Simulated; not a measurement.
**Ti_i (4-fold void) (+2) in a 96-atom cell of TiO2 (I4_1/amd)**

One charge state (+2) of a self-interstitial in TiO2 (I4_1/amd), run in a cell of 96 host atoms with 1 Ti put in.

Method: plane-wave PAW DFT, r2SCAN; relaxation and single points of a defect supercell at fixed charge in a uniform background.

## (1) The structure

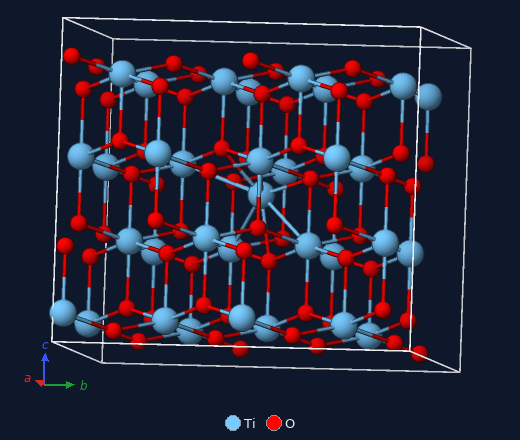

The starting structure, seen slightly off an axis (titanium blue, oxygen red).

The cell holds 97 atoms: 33 Ti and 64 O. Cell: a = 10.684 Å, b = 10.684 Å, c = 9.593 Å, α = 90.0°, β = 90.0°, γ = 90.0°. It derives from TiO2 (space group I4_1/amd). Nearest the centre at fractional (0.525, 0.475, 0.410): Ti97 at 0.00 Å, O85 at 1.98 Å, O66 at 1.98 Å, O81 at 1.98 Å, O12 at 1.98 Å, Ti77 at 2.46 Å, Ti8 at 2.46 Å, Ti75 at 2.57 Å. The cell carries charge +2.

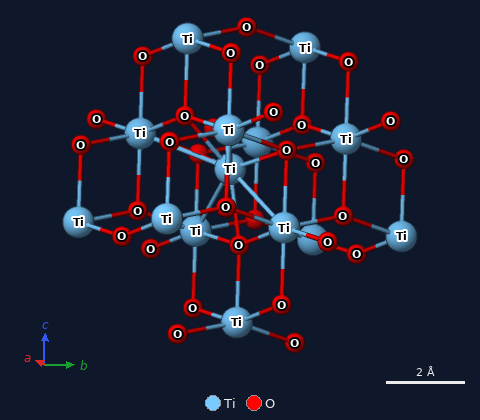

The atoms within 5 Å of the centre.

The host's dielectric constants go in as inputs: (6.86, 6.86, 6.30) for the electrons alone, (65.68, 65.68, 30.22) with the ions, computed on the host (DFPT, PBEsol, on the r2SCAN cell), and a cell off the functional's own equilibrium shifts the ionic part.

The cell's shortest repeat is 9.6 Å.

## (2) Relaxation, r2SCAN

Each atom starts 0.05 Å or so off its site in a random direction: a symmetric start keeps its symmetry, and would miss off-centre moves and Jahn–Teller distortions. Forces are taken at one point at (¼, ¼, ¼). The cell holds 2 electrons fewer than the neutral one, with a uniform background that keeps it neutral on the whole.

qp2.relax/input.yaml

```yaml
crystal:
  lattice:
    - [3.77722781, 3.77722781, 0.0]
    - [-3.77722781, 3.77722781, 0.0]
    - [0.0, 0.0, 9.59309384]
  atoms:
    - { symbol: Ti, position: [0.0, 0.0, 0.0] }
    - { symbol: Ti, position: [0.0, 0.5, 0.5] }
    - { symbol: Ti, position: [0.5, 0.0, 0.5] }
    - { symbol: Ti, position: [0.5, 0.5, 0.0] }
    - { symbol: Ti, position: [0.25, 0.25, 0.25] }
    - { symbol: Ti, position: [0.25, 0.75, 0.75] }
    - { symbol: Ti, position: [0.75, 0.25, 0.75] }
    - { symbol: Ti, position: [0.75, 0.75, 0.25] }
    - { symbol: O, position: [0.25, 0.25, 0.45716038] }
    - { symbol: O, position: [0.25, 0.75, 0.95716038] }
    - { symbol: O, position: [0.75, 0.25, 0.95716038] }
    - { symbol: O, position: [0.75, 0.75, 0.45716038] }
    - { symbol: O, position: [0.0, 0.0, 0.20716038] }
    - { symbol: O, position: [0.0, 0.5, 0.70716038] }
    - { symbol: O, position: [0.5, 0.0, 0.70716038] }
    - { symbol: O, position: [0.5, 0.5, 0.20716038] }
    - { symbol: O, position: [0.25, 0.25, 0.04283962] }
    - { symbol: O, position: [0.25, 0.75, 0.54283962] }
    - { symbol: O, position: [0.75, 0.25, 0.54283962] }
    - { symbol: O, position: [0.75, 0.75, 0.04283962] }
    - { symbol: O, position: [0.0, 0.0, 0.79283962] }
    - { symbol: O, position: [0.0, 0.5, 0.29283962] }
    - { symbol: O, position: [0.5, 0.0, 0.29283962] }
    - { symbol: O, position: [0.5, 0.5, 0.79283962] }
  supercell: [2, 2, 1]
  defects:
    - { interstitial: { symbol: Ti, position: [0.525047, 0.474953, 0.409533] } }
total_charge: 2
basis:
  ecutwfc: 500
  xc_grid: 2
hamiltonian:
  xc: r2scan
  pseudopotentials: { kind: paw, paw: { folder: soft_1 } }
kpoints:
  mp_grid: { grid: [1, 1, 1], shift: [0.25, 0.25, 0.25] }
scf:
  occupations: { method: fixed }
  max_iter: 80
output:
  forces: true
  charged_corrections: { epsilon: [6.86, 6.86, 6.3], static_epsilon: [65.68, 65.68, 30.22] }
relax:
  f_tol: 0.02
  max_steps: 80
  random_displacement: { amplitude: 0.05, seed: 8091 }
checkpoint:
  write: "../qp2.relax.run"
  compress: false
  write_wavefunctions: true
  write_every: 100000
```

The run is started by

```bash
> dft run input.yaml --threads 32 --pin off --max-ram 56524MiB --backend cuda --events-out ev --progress --plain --runs-dir out --max-vram 78GiB
```

Log:

```text
Engine: dft, aarch64-unknown-linux-gnu
[...]
Pseudopotential: Ti, paw, valence charge 12, recommended cutoff 500 eV (meta_gga), soft_1/Ti.paw
Pseudopotential: O, paw, valence charge 6, recommended cutoff 500 eV (meta_gga), soft_1/O.paw
Functional definition: r2SCAN
[...]
Crystal: 97 atoms, lattice volume = 1094.952 Å³
Basis set: ecut = 500 eV, 27819 PW (Γ), exchange–correlation on 160×160×144 points (8 copies of the dense FFT grid, shifted against one another)
Bands: 486, of which v1, the nominal top of the filled ones, is band 389 counted from 1 (388 counted from 0)
[...]
k-points: 1
[...]
Functional: x = r2scan, c = r2scan; τ floored in thin density (d = 2e-4 eV/Å³)
[...]
SCF iter  14: F=-119202.742842 eV  HF=-119202.742841 eV  |F-HF|=2.78e-7  |Δ(HF+E_count)|=   1.08e-7  Δρ=1.27e-5  dr2=1.32e-6  dr2_τ=1.27e-7  ethr=1.29e-9  ⟨swp⟩=4.0  Hψ=1448  notcnv=0
SCF 1 converged in 14 iterations: F = -119202.742842 eV  dr2 = 1.32e-6
[...]
relax step   1: F+E_penalty+E_count = -119202.74284171 eV  Δ(F+E_penalty+E_count) = +0.000e0 eV  max|allowed force component| = 5.297e0 eV/Å  Δτ_max = 0.0000 Å  (14 SCF iters, dr2 threshold 1.00e-5 eV [...]
[...]
SCF 2 converged in 8 iterations: F = -119206.745186 eV  dr2 = 2.96e-5
[...]
relax step   4: F+E_penalty+E_count = -119207.82844551 eV  Δ(F+E_penalty+E_count) = -7.524e-2 eV  max|allowed force component| = 3.714e-1 eV/Å  Δτ_max = 0.1660 Å  (8 SCF iters, dr2 threshold 3.98e-5 e [...]
[...]
SCF 9 converged in 6 iterations: F = -119207.997871 eV  dr2 = 3.15e-5
[...]
SCF 11 converged in 13 iterations: F = -119207.934071 eV  dr2 = 4.96e-5
[...]
SCF 23 converged in 10 iterations: F = -119208.328990 eV  dr2 = 1.87e-8
[...]
SCF 25 converged in 2 iterations: F = -119208.329597 eV  dr2 = 8.32e-8
[...]
```

Run time: 25 s. Hardware: 1 × NVIDIA GB200 with 32 threads of Arm Neoverse V2, shared host; peak memory 2.1 GiB.

Step by step (22 of 24):

```
step  energy less that of the first step (eV)  largest force component (eV/Å)
   1                                   0.0000                          5.2967
   2                                  -4.0023                          1.7832
   3                                  -5.0104                          0.5964
   4                                  -5.0856                          0.3714
   5                                  -5.0561                          1.0096
   6                                  -5.2178                          0.1541
   8                                  -5.2421                          0.2417
   9                                  -5.2550                          0.2685
  10                                  -5.2801                          0.2878
  11                                  -5.1912                          1.6156
  12                                  -5.3227                          0.2143
  13                                  -5.3322                          0.2320
  14                                  -5.1358                          0.8343
  15                                  -5.3602                          0.2234
  16                                  -5.3892                          0.2721
  17                                  -5.4632                          0.4264
  19                                  -5.5474                          0.5344
  20                                  -5.4927                          0.3028
  21                                  -5.5782                          0.1175
  22                                  -5.5846                          0.0599
  23                                  -5.5861                          0.0370
  24                                  -5.5868                          0.0195
```

Relaxation steps 5, 11, 14, 18, 20 were tried and not accepted.

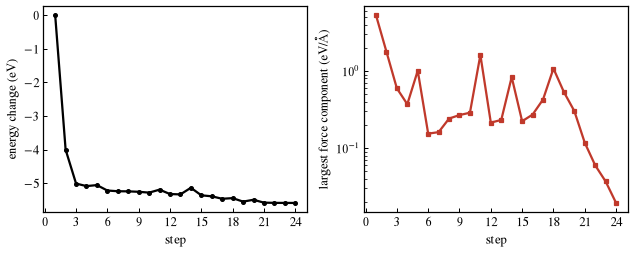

Energy and largest force along the relaxation.

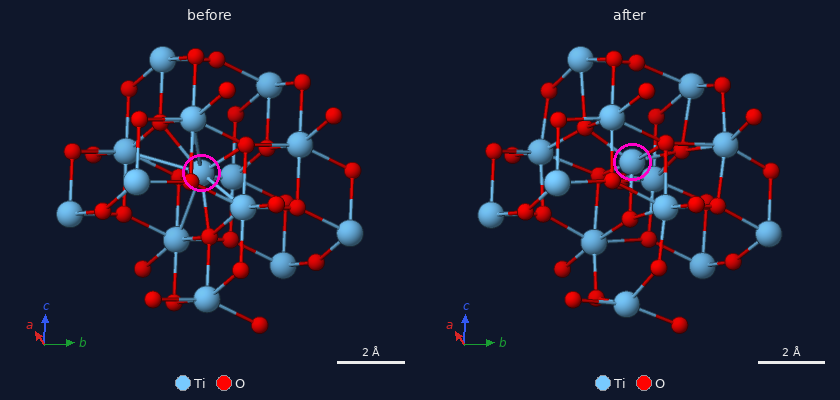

Before and after: the atoms that start within 5 Å of the centre. Ti97, which moves most, is ringed if it is among them.

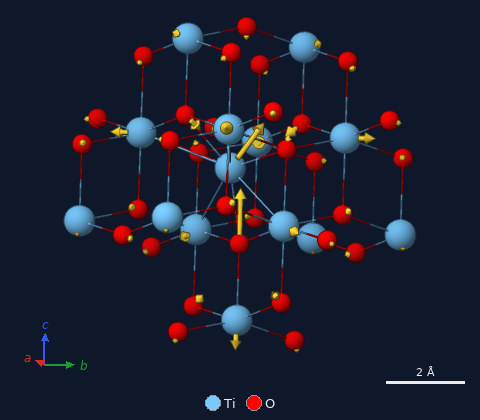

Displacements in the relaxation from the typed sites near the centre, exaggerated, the mean shift taken out; the longest in the cell stands for 0.58 Å.

The atoms that moved most (Å, from the sites as typed, ahead of the random displacement, the mean shift of all atoms taken out):

```
atom      dx      dy      dz  length
Ti97  -0.375  -0.007   0.438   0.577
 O85   0.005  -0.002   0.552   0.552
Ti75   0.146   0.156   0.001   0.214
Ti50   0.143  -0.156   0.002   0.212
Ti74  -0.138   0.156   0.001   0.208
Ti27  -0.135  -0.156   0.002   0.206
Ti73   0.004   0.000  -0.199   0.199
 O43   0.163   0.002  -0.109   0.196
```

The largest force component ends at 0.0195 eV/Å, within the tolerance of 0.02 eV/Å. The energy fell by 5.59 eV, counted from the randomly displaced start.

Neighbours of Ti97 at the end:

```
atom  distance (Å)
 O85         1.827
 O43         1.878
 O66         1.878
 O12         1.913
 O81         1.916
 Ti8         2.872
Ti77         2.878
Ti27         2.906
Ti50         2.908
Ti74         2.918
Ti75         2.919
```

## (3) Levels and charges at this geometry

The relaxed structure is kept and the sampling changed to a 2×2×2 shifted mesh. This run also reports how far each state near the gap is spread.

The sampling is now a 2×2×2 shifted mesh.

qp2.point/input.yaml

```yaml
crystal:
  checkpoint: "../qp2.relax.run"
  host: checkpoint
total_charge: 2
basis:
  ecutwfc: 500
  xc_grid: 2
hamiltonian:
  xc: r2scan
  pseudopotentials: { kind: paw, paw: { folder: soft_1 } }
kpoints:
  mp_grid: { grid: [2, 2, 2], shift: [0.5, 0.5, 0.5] }
scf:
  occupations: { method: fermi_dirac, width: 0.01 }
  max_iter: 80
output:
  forces: true
  eigenvalues: true
  charged_corrections:
    epsilon: [6.86, 6.86, 6.3]
    static_epsilon: [65.68, 65.68, 30.22]
    defect_position: [0.525047, 0.474953, 0.409533]
  eigenstates: { localisation: true }
  populations: true
checkpoint:
  read: "../qp2.relax.run"
  write: "../qp2.point.run"
  compress: false
  write_wavefunctions: false
  write_every: 100000
```

Log:

```text
crystal.checkpoint: the structure is that of <dir>, a `relax` run, at its step 24: its result, under r2scan at a charge of 2 e; 97 atoms read, 0 with a starting moment; crystal.structure_sha256 for th [...]
[...]
Crystal: 97 atoms, lattice volume = 1094.952 Å³
Basis set: ecut = 500 eV, 27819 PW (Γ), exchange–correlation on 160×160×144 points (8 copies of the dense FFT grid, shifted against one another)
Bands: 486, of which v1, the nominal top of the filled ones, is band 389 counted from 1 (388 counted from 0)
[...]
SCF iter   2: F=—  HF=-119208.308445 eV  |F-HF|=—  |Δ(HF+E_count)|=   2.69e-3  Δρ=7.40e-4  dr2=1.20e-2  dr2_τ=7.47e-4  ethr=4.20e-6  ⟨swp⟩=5.5  Hψ=3128  notcnv=0
[...]
SCF iter   7: F=—  HF=-119208.308233 eV  |F-HF|=—  |Δ(HF+E_count)|=   1.23e-6  Δρ=9.08e-6  dr2=8.57e-7  dr2_τ=5.57e-8  ethr=1.26e-9  ⟨swp⟩=2.0  Hψ=2742  notcnv=0
SCF iter   8: F=—  HF=-119208.308233 eV  |F-HF|=—  |Δ(HF+E_count)|=   6.14e-8  Δρ=4.51e-6  dr2=3.02e-7  dr2_τ=1.74e-8  ethr=1.10e-10  ⟨swp⟩=2.0  Hψ=2752  notcnv=0
[...]
SCF 1 converged in 9 iterations: F = -119208.308233 eV  dr2 = 9.94e-8
[...]
SCF converged after 9 iterations
[...]
--- Löwdin populations: 97 sites ---
[...]
spilling = 0.003178 (of n_electrons = 778.000000)
[...]
```

It took 5.6 s on 1 × NVIDIA GB200 with 32 threads; peak memory 3 GiB.

The column dr2 measures how far the density is from self-consistency, as an energy; F and HF (Harris–Foulkes) agree once it is small.

Under r2SCAN at a 2×2×2 shifted mesh the largest force component on this structure is 0.10 eV/Å.

States next to the filling edge at the first k-point, on the run's own zero (eigenstates.tsv). The participation number counts the atoms that a state is spread over, of 97; bands count from 0.

```
spin  band  energy (eV)  occupation  participation  largest share on  share
both   383        6.814        2.00           28.8               O13   0.08
both   384        6.832        2.00           34.9               O61   0.07
both   385        6.864        2.00           35.6               O17   0.06
both   386        6.946        2.00           24.4               O38   0.07
both   387        7.018        2.00           28.6               O85   0.06
both   388       10.033        1.99           46.8               Ti4   0.03
both   389       10.131        0.03           42.8              Ti97   0.06
both   390       10.291        0.00           10.4               Ti8   0.18
both   391       10.351        0.00           37.1               Ti5   0.06
both   392       10.415        0.00           24.5              Ti97   0.09
both   393       10.506        0.00           23.8              Ti73   0.13
```

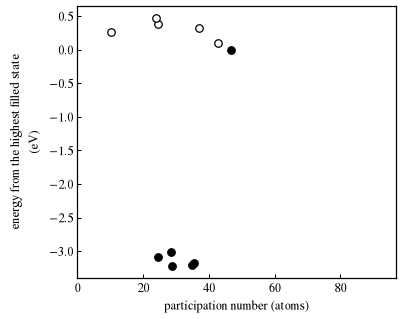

States next to the filling edge at the first k-point: energy against spread. Filled marks are occupied, open marks empty.

From the caveats of place-levels on the r2SCAN run of this state at a 2×2×2 shifted mesh, each cut to its opening words:

- charge +2: it parts from the run at its places by a charge that spreads by about 4.8 Å along one vector (1.9 Å or more is wide), by its potential at epsilon [6.86, 6.86, [...]
- charge +2: its displacements don't fall off away from the defect: farther atoms stand 0.026 Å off the host's places

## (4) Summary of results

```
charge                                                                 : +2
total moment                                                           : none, the run has no spin polarisation
energy over the lowest state of this charge, uncorrected               : 0.04 eV
energy gained in the first finished relaxation of this state as set up : 5.59 eV, from the start as set up
largest displacement from the places given at the start                : 0.58 Å
neighbours of Ti97                                                     : O 1.83, O 1.88, O 1.88, O 1.91, O 1.92, Ti 2.87, Ti 2.88, Ti 2.91, Ti 2.91, Ti 2.92, Ti 2.92 Å
states at the filling edge                                             : filled in part
```

**Reading.** At charge +2 the cell relaxes by 5.59 eV from its start (a figure that depends in part on that start) in its first finished relaxation; after the last one (r2SCAN) atoms stand up to 0.58 Å from the places given at the start. place-levels (r2SCAN) holds charge +2 at 2 μB (lowest) and 0 μB (0.13 eV over the lowest), and puts (+3/+2) at 2.54 eV (with band filling) (no change of the lowest state) and (+2/+1) at 2.56 eV (with band filling) (no change of the lowest state) above the valence top, with a gap of 2.54 eV. Another run of this charge, with another spin or start, lies 0.04 eV lower under r2SCAN at a 2×2×2 shifted mesh, a margin that sampling or further relaxation can turn. The energy fell by 5.587 eV from the randomly displaced start; against the sites as typed, Ti97 ends farthest off, by 0.58 Å, once the mean shift is taken out. Under r2SCAN at a 2×2×2 shifted mesh, some levels at the filling edge are filled in part, under a smearing of 0.01 eV. Limits: r2SCAN makes the gap too small and tends to spread out bound carriers.

[Logs are printed without paths, hosts, clocks, repeated set-up lines and the standing remarks that a program may print on its own settings, such as how far it seeks lower states.]

[Hosts, paths, dates, database ids (printed as entryN), source tags and the programs' standing remarks are cut or masked in the printed files.]

[A defect's name tells the site on which it was built; relaxed atoms can leave that site.]

[For some hosts the program warned that the k-mesh of the response run may be too coarse for force constants and the static dielectric constant; such warnings are not shown here.]
